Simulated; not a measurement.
**Charge state +2 of C_Mg in MgF2 (P4_2/mnm)**

How does the lattice of MgF2 (P4_2/mnm) respond to C_Mg at charge +2, and which states lie at the filling edge? The model is a cell of 72 host atoms with 1 Mg taken out and 1 C put in.

Main program and level: unnamed code; plane-wave PAW DFT, PBEsol; relaxation and single points of a defect supercell at fixed charge in a uniform background.

## (1) The structure

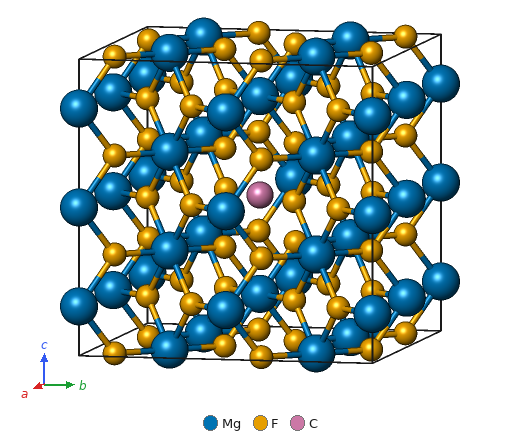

The cell as given, slightly off an axis (magnesium blue, fluorine orange, carbon pink). Some periodic images of atoms are drawn too.

The cell holds 72 atoms: 23 Mg, 48 F and 1 C. Cell: a = 9.279 Å, b = 9.279 Å, c = 9.191 Å, α = 90.0°, β = 90.0°, γ = 90.0°. It derives from MgF2 (space group P4_2/mnm). Nearest the centre at fractional (0.500, 0.500, 0.667): C68 at 0.00 Å, F15 at 1.99 Å, F71 at 1.99 Å, F28 at 2.00 Å, F54 at 2.00 Å, F34 at 2.00 Å, F48 at 2.00 Å, Mg62 at 3.06 Å. The cell carries charge +2.

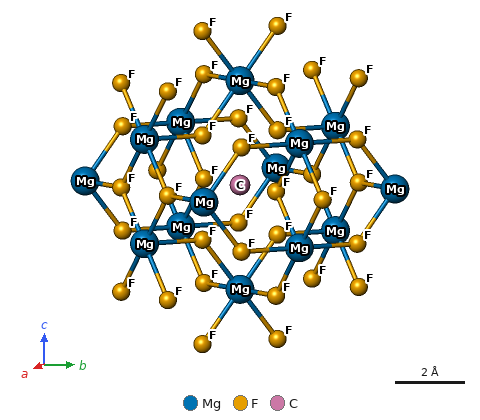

The atoms within 5 Å of the centre.

Screening for the image-charge correction: ε∞ = (2.03, 2.03, 2.06), ε0 = (5.73, 5.73, 4.84), from a response run on this crystal (DFPT, PBEsol) at that run's own cell.

The cell's shortest repeat is 9.2 Å.

The total moment is held at 2 μB.

## (2) Relaxation, PBEsol

Random displacements of about 0.05 Å break the site symmetry at the start, so that the relaxation can reach a distorted minimum if there is one. Forces are taken at one point at (¼, ¼, ¼). The cell holds 2 electrons fewer than the neutral one, with a uniform background that keeps it neutral on the whole. The moment is locked at 2 μB to get this spin state; other moments, where tried, are runs of their own.

File qp2_M2.relax/input.yaml:

```yaml
crystal:
  lattice:
    - [9.27873723, 0.0, 0.0]
    - [0.0, 9.27873723, 0.0]
    - [0.0, 0.0, 9.19092355]
  atoms:
    - { symbol: Mg, position: [0.25, 0.25, 0.16666667] }
    - { symbol: Mg, position: [0.0, 0.0, 0.0] }
    - { symbol: F, position: [0.34826869, 0.34826869, 0.0] }
    - { symbol: F, position: [0.40173131, 0.09826869, 0.16666667] }
    - { symbol: F, position: [0.15173131, 0.15173131, 0.0] }
    - { symbol: F, position: [0.09826869, 0.40173131, 0.16666667] }
    - { symbol: Mg, position: [0.25, 0.25, 0.5] }
    - { symbol: Mg, position: [0.0, 0.0, 0.33333333] }
    - { symbol: F, position: [0.34826869, 0.34826869, 0.33333333] }
    - { symbol: F, position: [0.40173131, 0.09826869, 0.5] }
    - { symbol: F, position: [0.15173131, 0.15173131, 0.33333333] }
    - { symbol: F, position: [0.09826869, 0.40173131, 0.5] }
    - { symbol: Mg, position: [0.25, 0.25, 0.83333333] }
    - { symbol: Mg, position: [0.0, 0.0, 0.66666667] }
    - { symbol: F, position: [0.34826869, 0.34826869, 0.66666667] }
    - { symbol: F, position: [0.40173131, 0.09826869, 0.83333333] }
    - { symbol: F, position: [0.15173131, 0.15173131, 0.66666667] }
    - { symbol: F, position: [0.09826869, 0.40173131, 0.83333333] }
    - { symbol: Mg, position: [0.25, 0.75, 0.16666667] }
    - { symbol: Mg, position: [0.0, 0.5, 0.0] }
    - { symbol: F, position: [0.34826869, 0.84826869, 0.0] }
    - { symbol: F, position: [0.40173131, 0.59826869, 0.16666667] }
    - { symbol: F, position: [0.15173131, 0.65173131, 0.0] }
    - { symbol: F, position: [0.09826869, 0.90173131, 0.16666667] }
    - { symbol: Mg, position: [0.25, 0.75, 0.5] }
    - { symbol: Mg, position: [0.0, 0.5, 0.33333333] }
    - { symbol: F, position: [0.34826869, 0.84826869, 0.33333333] }
    - { symbol: F, position: [0.40173131, 0.59826869, 0.5] }
    - { symbol: F, position: [0.15173131, 0.65173131, 0.33333333] }
    - { symbol: F, position: [0.09826869, 0.90173131, 0.5] }
    - { symbol: Mg, position: [0.25, 0.75, 0.83333333] }
    - { symbol: Mg, position: [0.0, 0.5, 0.66666667] }
    - { symbol: F, position: [0.34826869, 0.84826869, 0.66666667] }
    - { symbol: F, position: [0.40173131, 0.59826869, 0.83333333] }
    - { symbol: F, position: [0.15173131, 0.65173131, 0.66666667] }
    - { symbol: F, position: [0.09826869, 0.90173131, 0.83333333] }
    - { symbol: Mg, position: [0.75, 0.25, 0.16666667] }
    - { symbol: Mg, position: [0.5, 0.0, 0.0] }
    - { symbol: F, position: [0.84826869, 0.34826869, 0.0] }
    - { symbol: F, position: [0.90173131, 0.09826869, 0.16666667] }
    - { symbol: F, position: [0.65173131, 0.15173131, 0.0] }
    - { symbol: F, position: [0.59826869, 0.40173131, 0.16666667] }
    - { symbol: Mg, position: [0.75, 0.25, 0.5] }
    - { symbol: Mg, position: [0.5, 0.0, 0.33333333] }
    - { symbol: F, position: [0.84826869, 0.34826869, 0.33333333] }
    - { symbol: F, position: [0.90173131, 0.09826869, 0.5] }
    - { symbol: F, position: [0.65173131, 0.15173131, 0.33333333] }
    - { symbol: F, position: [0.59826869, 0.40173131, 0.5] }
    - { symbol: Mg, position: [0.75, 0.25, 0.83333333] }
    - { symbol: Mg, position: [0.5, 0.0, 0.66666667] }
    - { symbol: F, position: [0.84826869, 0.34826869, 0.66666667] }
    - { symbol: F, position: [0.90173131, 0.09826869, 0.83333333] }
    - { symbol: F, position: [0.65173131, 0.15173131, 0.66666667] }
    - { symbol: F, position: [0.59826869, 0.40173131, 0.83333333] }
    - { symbol: Mg, position: [0.75, 0.75, 0.16666667] }
    - { symbol: Mg, position: [0.5, 0.5, 0.0] }
    - { symbol: F, position: [0.84826869, 0.84826869, 0.0] }
    - { symbol: F, position: [0.90173131, 0.59826869, 0.16666667] }
    - { symbol: F, position: [0.65173131, 0.65173131, 0.0] }
    - { symbol: F, position: [0.59826869, 0.90173131, 0.16666667] }
    - { symbol: Mg, position: [0.75, 0.75, 0.5] }
    - { symbol: Mg, position: [0.5, 0.5, 0.33333333] }
    - { symbol: F, position: [0.84826869, 0.84826869, 0.33333333] }
    - { symbol: F, position: [0.90173131, 0.59826869, 0.5] }
    - { symbol: F, position: [0.65173131, 0.65173131, 0.33333333] }
    - { symbol: F, position: [0.59826869, 0.90173131, 0.5] }
    - { symbol: Mg, position: [0.75, 0.75, 0.83333333] }
    - { symbol: C, position: [0.5, 0.5, 0.66666667] }
    - { symbol: F, position: [0.84826869, 0.84826869, 0.66666667] }
    - { symbol: F, position: [0.90173131, 0.59826869, 0.83333333] }
    - { symbol: F, position: [0.65173131, 0.65173131, 0.66666667] }
    - { symbol: F, position: [0.59826869, 0.90173131, 0.83333333] }
  host:
    repeats: [2, 2, 3]
    atoms:
      - { symbol: Mg, position: [0.5, 0.5, 0.5] }
      - { symbol: Mg, position: [0.0, 0.0, 0.0] }
      - { symbol: F, position: [0.69653738, 0.69653738, 0.0] }
      - { symbol: F, position: [0.80346262, 0.19653738, 0.5] }
      - { symbol: F, position: [0.30346262, 0.30346262, 0.0] }
      - { symbol: F, position: [0.19653738, 0.80346262, 0.5] }
total_charge: 2
basis:
  ecutwfc: 420
  xc_grid: 2
hamiltonian:
  xc: pbesol
  pseudopotentials: { kind: paw, paw: { folder: soft_1 }, xc_functional: pbe }
kpoints:
  mp_grid: { grid: [1, 1, 1], shift: [0.25, 0.25, 0.25] }
magnetization:
  spin_polarized: true
  initial_magnetization: 2
  spin_locking: { lock_magnetization: hard }
scf:
  occupations: { method: fixed }
  max_iter: 100
output:
  forces: true
  charged_corrections:
    epsilon: [2.03, 2.03, 2.06]
    static_epsilon: [5.73, 5.73, 4.84]
    defect_position: [0.5, 0.5, 0.666667]
relax:
  f_tol: 0.02
  max_steps: 80
  random_displacement: { amplitude: 0.05, seed: 8410 }
checkpoint:
  write: "../qp2_M2.relax.run"
  compress: false
  write_wavefunctions: true
  write_every: 100000
```

Started as:

```bash
> dft run input.yaml --threads 4 --pin off --max-ram 15073MiB --backend cpu --events-out ev --progress --plain --runs-dir out
```

Numbers of over 12 decimals in the logs are rounded to 6 here.

What it wrote:

```text
[... repeated set-up lines and file paths are left out, and long positions are rounded to six places ...]
Engine: dft, aarch64-unknown-linux-gnu
Pseudopotentials: kind: paw
Pseudopotential: Mg, paw, valence charge 10, recommended cutoff 420 eV (normal), soft_1/Mg.paw
Pseudopotential: F, paw, valence charge 7, recommended cutoff 420 eV (normal), soft_1/F.paw
Pseudopotential: C, paw, valence charge 4, recommended cutoff 420 eV (normal), soft_1/C.paw
Functional definition: PBEsol
  exchange = pbesol_x
  correlation = pbesol_c
Crystal: 72 atoms, lattice volume = 791.292 Å³
Basis set: ecut = 420 eV, 15483 PW (Γ), exchange–correlation on 128×128×128 points (8 copies of the dense FFT grid, shifted against one another)
Bands: 357, of which v1, the nominal top of the filled ones, is band 284 counted from 1 (283 counted from 0)
Symmetry: 1 space group operations
k-points: 1
Non-local potential: Mg, projectors of the file, l = 0: 3, l = 1: 2, l = 2: 1
Non-local potential: F, projectors of the file, l = 0: 2, l = 1: 2, l = 2: 1
Non-local potential: C, projectors of the file, l = 0: 2, l = 1: 2, l = 2: 1
PAW form: soft (Blöchl's): semilocal exchange-correlation on the pseudo side does not see the compensation charge
PAW frozen core: Mg, regenerated for the run's functional, and the local potential with it (the file was generated under x = pbe(κ = 0.804, μ = 0.219515), c = pbe(β = 0.066725))
PAW frozen core: F, regenerated for the run's functional, and the local potential with it (the file was generated under x = pbe(κ = 0.804, μ = 0.219515), c = pbe(β = 0.066725))
PAW frozen core: C, regenerated for the run's functional, and the local potential with it (the file was generated under x = pbe(κ = 0.804, μ = 0.219515), c = pbe(β = 0.066725))
PAW one-centre angular grid: Mg, 110 points (default); XC on 64 Gauss nodes
PAW one-centre angular grid: F, 110 points (default); XC on 64 Gauss nodes
PAW one-centre angular grid: C, 110 points (default); XC on 64 Gauss nodes
Initial density: superposition of atomic densities (chi_scale 0.1, normalization cell, long waves kept (reshape's long-wave potential 0.50 eV rms))
Starting moments: Σ|m| = 2 μB on 72 of 72 sites
Initial wavefunctions: pseudopotential atomic-orbital guess
Functional: x = pbesol(κ = 0.804, μ = 0.123457), c = pbesol(β = 0.046)
SCF iter   1: F=—  HF=-82791.793138 eV  |F-HF|=—  |Δ(HF+E_count)|=         —  Δρ=6.53e-2 (↑5.58e-2 ↓6.53e-2)  dr2=1.02e2  dr2_m=8.45e-1  M=2.000 μB ∫|m|=2.119 μB  β_m=0.30  ethr=3.10e-3  ⟨swp⟩=5.0  Hψ=2106  notcnv=0  defer=138
preconditioner: auto → Resta (q_TF=auto, 2.582 Å⁻¹)  ε∞=3.1  [insulator: Δε(μ)=0.251 eV  Ē_g=18.058 eV  n_scr=250 (ndim 8)  ℏωp=25.9 eV  f_vac=0.006  ε∞_Penn≈3.1]
spin=Collinear: Resta preconditioning applied to the charge; magnetization (m = ρ↑ − ρ↓) channel mixes plain (no charge-response kernel on spin).
SCF iter   2: F=—  HF=-82769.588587 eV  |F-HF|=—  |Δ(HF+E_count)|=    2.22e1  Δρ=4.05e-2 (↑3.45e-2 ↓4.05e-2)  dr2=4.38e1  dr2_m=4.39e-1  M=2.000 μB ∫|m|=2.091 μB  β_m=0.51  ethr=3.10e-3  ⟨swp⟩=3.0  Hψ=1296  notcnv=0  defer=141
SCF iter   3: F=—  HF=-82760.298108 eV  |F-HF|=—  |Δ(HF+E_count)|=    9.29e0  Δρ=4.50e-2 (↑2.19e-2 ↓4.50e-2)  dr2=3.38e1  dr2_m=1.95e0  M=2.000 μB ∫|m|=2.198 μB  β_m=0.45  ethr=3.10e-3  ⟨swp⟩=2.5  Hψ=1294  notcnv=0  defer=141
SCF iter   4: F=—  HF=-82757.507064 eV  |F-HF|=—  |Δ(HF+E_count)|=    2.79e0  Δρ=1.87e-2 (↑9.83e-3 ↓1.87e-2)  dr2=4.97e0  dr2_m=3.38e-1  M=2.000 μB ∫|m|=2.124 μB  β_m=0.48  ethr=3.10e-3  ⟨swp⟩=2.5  Hψ=1153  notcnv=0  defer=141
SCF iter   5: F=—  HF=-82756.683853 eV  |F-HF|=—  |Δ(HF+E_count)|=   8.23e-1  Δρ=9.88e-3 (↑6.45e-3 ↓9.88e-3)  dr2=1.42e0  dr2_m=1.14e-1  M=2.000 μB ∫|m|=2.125 μB  β_m=0.49  ethr=8.75e-4  ⟨swp⟩=2.0  Hψ=1149  notcnv=0  defer=141
SCF iter   6: F=—  HF=-82756.499371 eV  |F-HF|=—  |Δ(HF+E_count)|=   1.84e-1  Δρ=7.15e-3 (↑2.74e-3 ↓7.15e-3)  dr2=5.95e-1  dr2_m=7.26e-2  M=2.000 μB ∫|m|=2.138 μB  β_m=0.48  ethr=2.50e-4  ⟨swp⟩=2.0  Hψ=1054  notcnv=0  defer=142
SCF iter   7: F=—  HF=-82756.454226 eV  |F-HF|=—  |Δ(HF+E_count)|=   4.51e-2  Δρ=3.72e-3 (↑1.51e-3 ↓3.72e-3)  dr2=1.70e-1  dr2_m=1.94e-2  M=2.000 μB ∫|m|=2.133 μB  β_m=0.46  ethr=1.05e-4  ⟨swp⟩=2.0  Hψ=872  notcnv=0  defer=142
SCF iter   8: F=—  HF=-82756.446156 eV  |F-HF|=—  |Δ(HF+E_count)|=   8.07e-3  Δρ=1.50e-3 (↑7.49e-4 ↓1.50e-3)  dr2=2.25e-2  dr2_m=4.46e-3  M=2.000 μB ∫|m|=2.132 μB  β_m=0.59  ethr=3.00e-5  ⟨swp⟩=2.0  Hψ=819  notcnv=0  defer=142
SCF iter   9: F=—  HF=-82756.453709 eV  |F-HF|=—  |Δ(HF+E_count)|=   7.55e-3  Δρ=1.51e-3 (↑4.69e-4 ↓1.51e-3)  dr2=2.53e-2  dr2_m=2.93e-3  M=2.000 μB ∫|m|=2.135 μB  β_m=0.49  ethr=3.96e-6  ⟨swp⟩=2.0  Hψ=962  notcnv=0  defer=142
SCF iter  10: F=—  HF=-82756.452537 eV  |F-HF|=—  |Δ(HF+E_count)|=   1.17e-3  Δρ=5.39e-4 (↑2.12e-4 ↓5.39e-4)  dr2=3.21e-3  dr2_m=4.28e-4  M=2.000 μB ∫|m|=2.135 μB  β_m=0.46  ethr=3.96e-6  ⟨swp⟩=2.5  Hψ=808  notcnv=0  defer=141
SCF iter  11: F=—  HF=-82756.454604 eV  |F-HF|=—  |Δ(HF+E_count)|=   2.07e-3  Δρ=2.56e-4 (↑1.27e-4 ↓2.56e-4)  dr2=6.04e-4  dr2_m=1.27e-4  M=2.000 μB ∫|m|=2.135 μB  β_m=0.46  ethr=5.64e-7  ⟨swp⟩=2.0  Hψ=936  notcnv=0  defer=138
[...]
relax step   9: F+E_penalty+E_count = -82760.78465313 eV  Δ(F+E_penalty+E_count) = +7.698e-2 eV  max|allowed force component| = 1.104e0 eV/Å  Δτ_max = 0.2000 Å  (17 SCF iters, dr2 threshold 1.96e-5 eV, rejected (line search))
relax step  10: F+E_penalty+E_count = -82760.93753766 eV  Δ(F+E_penalty+E_count) = -7.591e-2 eV  max|allowed force component| = 1.449e-1 eV/Å  Δτ_max = 0.1000 Å  (19 SCF iters, accepted)
relax step  11: F+E_penalty+E_count = -82760.94783946 eV  Δ(F+E_penalty+E_count) = -1.030e-2 eV  max|allowed force component| = 3.855e-2 eV/Å  Δτ_max = 0.0583 Å  (13 SCF iters, dr2 threshold 1.31e-6 eV, accepted)
relax step  12: F+E_penalty+E_count = -82760.94800801 eV  Δ(F+E_penalty+E_count) = -1.686e-4 eV  max|allowed force component| = 2.883e-2 eV/Å  Δτ_max = 0.0175 Å  (15 SCF iters, accepted)
[...]
relax step  13: F+E_penalty+E_count = -82760.94844989 eV  Δ(F+E_penalty+E_count) = -4.419e-4 eV  max|allowed force component| = 4.037e-3 eV/Å  Δτ_max = 0.0085 Å  (12 SCF iters, accepted)
NSCF: frozen V_eff on 1 k-points
the band table was solved once a step of the walk had ended and its energy, with any forces and stress, was formed, with the checks that follow a solve (2997 applications of the Hamiltonian). They found nothing against the state; [...]
SCF converged after 12 iterations
Stability checked in part: among states of this total moment the steps that led to this state did not find it unstable. No probe was made; neither looks for a lower state of another moment (fixed_total_moment; see scf.lower_state_search)
Magnetization: 2.0000 μB (285.0000 up, 283.0000 down)
Absolute magnetization: 2.0951 μB (∫|ρ↑−ρ↓|, with the PAW one-centre terms)
Spin contamination: 0.0024 ħ² per cell (⟨S²⟩ above its minimum at these occupations)
Per-site moments (μB) at R_I (Å): [(-0.000171977, 0.822122), (-6.0812622605035595e-5, 0.813585), (0.00203007, 0.797023), [... 69 left out ...]
Free energy (F): -82760.948450 eV
Harris-Foulkes:  -82760.948450 eV  (|F-HF|=2.31e-9)
Internal energy: -82760.948450 eV  (E = F + TS)
E sigma→0 (E₀):  -82760.948450 eV
Fermi energy:    2.936808 (↑ 3.690018, ↓ 2.041282) eV
--- Per-component energies (eV) ---
  E_band       = -9662.653132
  E_kinetic    = 11228.487164
  E_local      = -65325.577440  (includes V_loc(G=0)·N_el)
  E_nonlocal   = 8712.560146
  E_hartree    = 22874.757191
  E_xc         = -4304.308074
  E_vxc        = -5556.339401  (∫ρ·V_xc dr)
  E_paw        = -16275.447413  (= ΣΔE_a)
  E_vpaw       = -4471.328418  (= ΣTr[D̂ρ^β])
  E_aug_tail   = 0.029770  (compensation charges beyond the density's cutoff)
  E_ewald      = -39674.861975
  E_core_change = 3.412182  (= ΣΔE_core)
  E_smearing   = -0.000000  (= −TS)
  E_closure    = 0.000000  (closes the sum)
  E_deformation_potential = 25.360075  (in the stress; not in F)
  Σ components = -82760.948450   (vs F -82760.948450, Δ=0.00e0)
--- Forces (eV/Å), atoms counted from 1 ---
  atom   1  Mg     0.00135224     0.00141658    -0.00136993
  atom   2  Mg     0.00085604    -0.00006598    -0.00090132
  [... 12 atoms left out ...]
  atom  15  F      0.00035072     0.00024436    -0.00095703
  [... 12 atoms left out ...]
  atom  28  F      0.00098925    -0.00033653     0.00136176
  [... 5 atoms left out ...]
  atom  34  F     -0.00207317    -0.00117403     0.00040863
  atom  35  F      0.00018144    -0.00032258    -0.00000322
  [... 12 atoms left out ...]
  atom  48  F     -0.00047036     0.00122274     0.00184999
  [... 5 atoms left out ...]
  atom  54  F     -0.00077586    -0.00151574    -0.00006628
  [... 1 atom left out ...]
  atom  56  Mg    -0.00170421    -0.00006612    -0.00353942
  [... 5 atoms left out ...]
  atom  62  Mg     0.00065496     0.00124122    -0.00040586
  [... 5 atoms left out ...]
  atom  68  C      0.00095859     0.00148220     0.00169032
  [... 2 atoms left out ...]
  atom  71  F      0.00012074     0.00102704    -0.00403684
  [... 1 atom left out ...]
  max |Σ_I F_I| component: 1.75e-5 eV/Å
--- Charged-cell corrections in eV (Makov–Payne, q = +2.000 e, ε = [5.730, 5.730, 4.840]) ---
  F (periodic)     = -82760.948450  (uncorrected; the corrections below are reported, never added to it)
  E_corr1          = +1.627891  (monopole, q²α_M/2ε̄L, of the cell on which ε is isotropic)
  F Makov-Payne    = -82759.320559  (F + E_corr1; no measured alignment; for a localised charge, not one spread in a band: unchecked)
  no potential alignment in this run, which stands beside a crystal: run the host's input off dft write-host-input, and read the two finished runs by dft place-levels (neither reads a slab, a wire or a sheet, whose cell leaves a vacuum)
--- Band table (eV) ---
  k-point 0 ↑: bands = ["-69.2014", "-68.7025", "-68.5538", "-68.5181", [... 349 left out ...] "17.6690", "17.7054", "17.7630", "17.7881"]
  k-point 0 ↓: bands = ["-69.2007", "-68.7019", "-68.5539", "-68.5181", [... 349 left out ...] "17.6901", "17.7152", "17.7751", "17.7994"]
--- Relaxed structure (13 steps of the walk, 12 accepted, 0 SCFs on fresh bases) ---
  F+E_penalty+E_count = -82760.94844989 eV   max|allowed force component| = 4.037e-3 eV/Å
  atoms:
    - { symbol: Mg, position: [0.251223, 0.251152, 0.166835] }
    - { symbol: Mg, position: [0.003516, 0.003470, 0.004014] }
    [... 12 atoms left out ...]
    - { symbol: F, position: [0.344133, 0.344094, 0.666966] }
    [... 12 atoms left out ...]
    - { symbol: F, position: [0.398669, 0.608546, 0.497524] }
    [... 5 atoms left out ...]
    - { symbol: F, position: [0.425244, 0.587957, 0.803468] }
    - { symbol: F, position: [0.149861, 0.651431, 0.669860] }
    [... 12 atoms left out ...]
    - { symbol: F, position: [0.608575, 0.398510, 0.497491] }
    [... 5 atoms left out ...]
    - { symbol: F, position: [0.587985, 0.425041, 0.803552] }
    [... 1 atom left out ...]
    - { symbol: Mg, position: [0.499547, 0.499466, 0.029720] }
    [... 5 atoms left out ...]
    - { symbol: Mg, position: [0.499875, 0.499800, 0.350454] }
    [... 5 atoms left out ...]
    - { symbol: C, position: [0.525678, 0.525510, 0.717177] }
    [... 2 atoms left out ...]
    - { symbol: F, position: [0.625037, 0.624741, 0.683992] }
    [... 1 atom left out ...]
```

Run time: 9.3 min. Hardware: 4 threads of Arm Neoverse V1, shared host; peak memory 3.1 GiB.

[end of part 1 of 2]

[Logs are printed without paths, hosts, clocks, repeated set-up lines and the standing remarks that a program may print on its own settings, such as how far it seeks lower states.]

[Hosts, paths, dates, database ids (printed as entryN), source tags and the programs' standing remarks are cut or masked in the printed files.]

[A defect's name tells the site on which it was built; relaxed atoms can leave that site.]

[For some hosts the program warned that the k-mesh of the response run may be too coarse for force constants and the static dielectric constant; such warnings are not shown here.]
